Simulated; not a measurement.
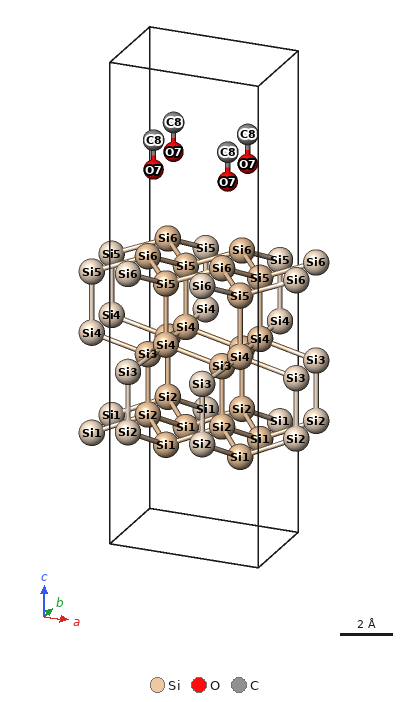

Figure 1. The input geometry of the first run (ball-and-stick view of the 2 × 2 repeat of the cell, with the vacuum cut short, seen slightly off an axis; neighbours outside the cell are drawn fainter; atoms are numbered from 1 in the order of the input). An atom can appear more than once, as a periodic image.

# Si6CO: a failed or faulty run and its cure

System: Si6CO (slab, 8 atoms in the cell).
Method of the first run: DFT, PBE, dispersion d3bj, plane waves, PAW, PAW set soft_1.

The structure derives from a Materials Project entry. Text and figures count atoms from 1; the logs count them from 0 in places.

### Input, the first run
```yaml
crystal:
  lattice:
    - [3.8155170162, 0.0, 0.0]
    - [-1.9077585081, 3.3043346646, 0.0]
    - [0.0, 0.0, 25.8413830795]
  atoms:
    - { symbol: Si, position: [0.6666666667, 0.3333333333, 0.1547904765] }
    - { symbol: Si, position: [0.3333333333, 0.6666666667, 0.185619534] }
    - { symbol: Si, position: [0.3333333333, 0.6666666667, 0.2769382683] }
    - { symbol: Si, position: [0.6666666667, 0.3333333333, 0.3064323197] }
    - { symbol: Si, position: [0.6666666667, 0.3333333333, 0.3989616376] }
    - { symbol: Si, position: [0.3333333333, 0.6666666667, 0.425340356] }
    - { symbol: O, position: [0.5, 1.3333333333, 0.5685215468] }
    - { symbol: C, position: [0.5, 1.3333333333, 0.6130238088] }
basis:
  ecutwfc: 420
kpoints:
  mp_grid: { grid: [9, 9, 1] }
hamiltonian:
  xc: pbe
  pseudopotentials: { kind: paw, paw: { folder: soft_1 } }
  dispersion: d3bj
scf:
  occupations: { method: gaussian, width: 0.05 }
  max_iter: 75
output:
  forces: true
  eigenvalues: true
efield:
  axis: 3
  dipole_correction: true
  ramp_width: 0.04
ENCUT: 0.3
```

Launched with:
```bash
dft run input.yaml --threads 1 --pin off --max-ram 3072MiB --backend cpu --events-out ev --progress --plain --runs-dir out
```

Hardware: 1 thread of Intel Xeon (Sapphire Rapids), 32 GiB of memory available, shared host.

### Output (the first run)
```
Error: YAML parse error: error: line 33 column 1: unknown field `ENCUT`, expected one of crystal, accuracy, basis, kpoints, hamiltonian, magnetization, projection, total_charge, correlation, batch, efield, external_charges, scf, relax, neb, saddle, md, ramp, phonons, dielectric, real_time, elastic, magnetic_configurations, gw, evaluate, workflow, output, checkpoint, execution
  --> <input>:33:1
   |
31 |   dipole_correction: true
32 |   ramp_width: 0.04
33 | ENCUT: 0.3
   | ^ unknown field `ENCUT`, expected one of crystal, accuracy, basis, kpoints, hamiltonian, magnetization, projection, total_charge, correlation, batch, efield, external_charges, scf, relax, neb, saddle, md, ramp, phonons, dielectric, real_time, elastic, magnetic_configurations, gw, evaluate, workflow, output, checkpoint, execution
```

> What went wrong, and how is the input to be mended?

The input was spoiled on purpose: a keyword of another program (`ENCUT`). The program refused the input: “YAML parse error: error: line 33 column 1: unknown field `ENCUT`, expected one of crystal, accuracy, basis, kpoints, hamiltonian, magnetization, projection, total_charge, correlation, batch, efield, external_charges, scf, relax, neb, saddle, md, ramp, phonons, dielectric, real_time, elastic, magnetic_configurations, …”

A run of the same system that converges differs from this input as follows (lines with − go, lines with + come):
```diff
-  max_iter: 75
-ENCUT: 0.3
```

### Output, shortened to warnings, some set-up lines, iterations and results (the second run)
```
Basis set: ecut = 420 eV, 6375 PW (Γ), exchange–correlation on 54×54×360 points (8 copies of the dense FFT grid, shifted against one another)
Symmetry: 1 space group operations
k-points: 41 of 81 (time reversal used)
[...]
SCF iter   1: F=—  HF=-4632.258864 eV  |F-HF|=—  |Δ(HF+E_count)|=         —  Δρ=4.27e-2  dr2=6.00e0  ethr=3.10e-3  p=-0.000 e·Å  D=-1.86e-7 V/Å  ΔV_dip=0.00 eV  …
SCF iter   2: F=—  HF=-4633.513198 eV  |F-HF|=—  |Δ(HF+E_count)|=    1.25e0  Δρ=6.61e-2  dr2=1.59e1  ethr=3.10e-3  p=0.176 e·Å  D=9.76e-2 V/Å  ΔV_dip=-2.52 eV  …
SCF iter   3: F=—  HF=-4631.783166 eV  |F-HF|=—  |Δ(HF+E_count)|=    1.73e0  Δρ=3.54e-2  dr2=4.63e0  ethr=3.10e-3  p=-0.129 e·Å  D=-7.19e-2 V/Å  ΔV_dip=1.86 eV  …
SCF iter   4: F=—  HF=-4630.778076 eV  |F-HF|=—  |Δ(HF+E_count)|=    1.01e0  Δρ=3.51e-3  dr2=8.65e-2  ethr=3.10e-3  p=-0.033 e·Å  D=-1.81e-2 V/Å  ΔV_dip=0.47 eV  …
SCF iter   5: F=—  HF=-4630.767179 eV  |F-HF|=—  |Δ(HF+E_count)|=   1.09e-2  Δρ=1.06e-3  dr2=3.34e-2  ethr=2.54e-4  p=0.000 e·Å  D=1.60e-4 V/Å  ΔV_dip=-0.00 eV  …
SCF iter   6: F=—  HF=-4630.767038 eV  |F-HF|=—  |Δ(HF+E_count)|=   1.41e-4  Δρ=8.16e-4  dr2=4.36e-3  ethr=9.82e-5  p=-0.001 e·Å  D=-5.16e-4 V/Å  ΔV_dip=0.01 eV  …
SCF iter   7: F=—  HF=-4630.766266 eV  |F-HF|=—  |Δ(HF+E_count)|=   7.72e-4  Δρ=1.73e-4  dr2=4.51e-4  ethr=1.28e-5  p=-0.010 e·Å  D=-5.56e-3 V/Å  ΔV_dip=0.14 eV  …
SCF iter   8: F=—  HF=-4630.766270 eV  |F-HF|=—  |Δ(HF+E_count)|=   3.34e-6  Δρ=5.27e-5  dr2=1.68e-5  ethr=1.33e-6  p=-0.011 e·Å  D=-6.33e-3 V/Å  ΔV_dip=0.16 eV  …
SCF iter   9: F=—  HF=-4630.766236 eV  |F-HF|=—  |Δ(HF+E_count)|=   3.34e-5  Δρ=1.52e-5  dr2=1.57e-6  ethr=4.95e-8  p=-0.012 e·Å  D=-6.58e-3 V/Å  ΔV_dip=0.17 eV  …
SCF iter  10: F=-4630.766236 eV  HF=-4630.766236 eV  |F-HF|=2.09e-9  |Δ(HF+E_count)|=   1.74e-7  Δρ=4.60e-6  dr2=8.29e-8  ethr=2.94e-10  p=-0.012 e·Å  D=-6.59e-3 V/Å  …
SCF 1 converged in 10 iterations: F = -4630.766236 eV  dr2 = 8.29e-8
SCF converged after 10 iterations
Free energy (F): -4630.766236 eV
Harris-Foulkes:  -4630.766236 eV  (|F-HF|=2.09e-9)
Internal energy: -4630.763309 eV  (E = F + TS)
E sigma→0 (E₀):  -4630.764773 eV
Entropy (-TS):   -0.002927 eV (-0.366 meV/atom)
Fermi energy:    -0.028057 eV
Dipole field:    D = -0.006552 V/Å  (p = -0.011797 e·Å, saw-weighted, corrected)
Work function:   Φ+ = 4.9175 eV   Φ− = 4.7482 eV
Levels:          The Fermi level and band energies are counted from a zero that moves with the ramp; work functions are not
--- Per-component energies (eV) ---
  E_band       = -227.418704
  E_kinetic    = 484.228992
  E_local      = -8160.715975  (includes V_loc(G=0)·N_el)
  E_nonlocal   = 216.374787
  E_hartree    = 3858.952426
  E_xc         = -450.480286
  E_vxc        = -426.016295  (∫ρ·V_xc dr)
  E_paw        = -3330.742377  (= ΣΔE_a)
  E_vpaw       = -59.157768  (= ΣTr[D̂ρ^β])
  E_aug_tail   = 0.001006  (compensation charges beyond the density's cutoff)
  E_efield     = 0.000039  (sawtooth field / dipole correction)
  E_vefield    = -0.033326  (∫n·V_field dr)
  E_ewald      = 2753.392063
  E_disp       = -1.773984  (pairwise vdW)
  E_smearing   = -0.002927  (= −TS)
  E_closure    = 0.000000  (closes the sum)
  Σ components = -4630.766236   (vs F -4630.766236, Δ=0.00e0)
--- Forces (eV/Å), atoms counted from 1 ---
  atom   1  Si     0.00104734     0.00009267     0.49665459
  atom   2  Si     0.00037779     0.00012330    -0.59800360
  atom   3  Si     0.00015550    -0.00059929     0.12133413
  atom   4  Si    -0.00186353     0.00018880    -0.00301264
  atom   5  Si    -0.00130556    -0.00003153     0.00288334
  atom   6  Si    -0.00099780     0.00211692     0.01201935
  atom   7  O      0.00396295    -0.00281349     1.49314921
  atom   8  C     -0.00137636     0.00092281    -1.52512333
  max |Σ_I F_I| component: 9.89e-5 eV/Å
```

### The two runs side by side

| quantity | the first run | the second run |
| --- | --- | --- |
| outcome | refused | converged |
| free energy per atom (eV) | – | −578.8458 |
| gap on the mesh (eV) | – | 0.00 |
| work function (eV) | – | 4.92 |
| largest force (eV/Å) | – | 1.525 |
| SCF iterations | – | 10 |
| irreducible k-points | – | 41 |
| plane waves at Γ | – | 6375 |
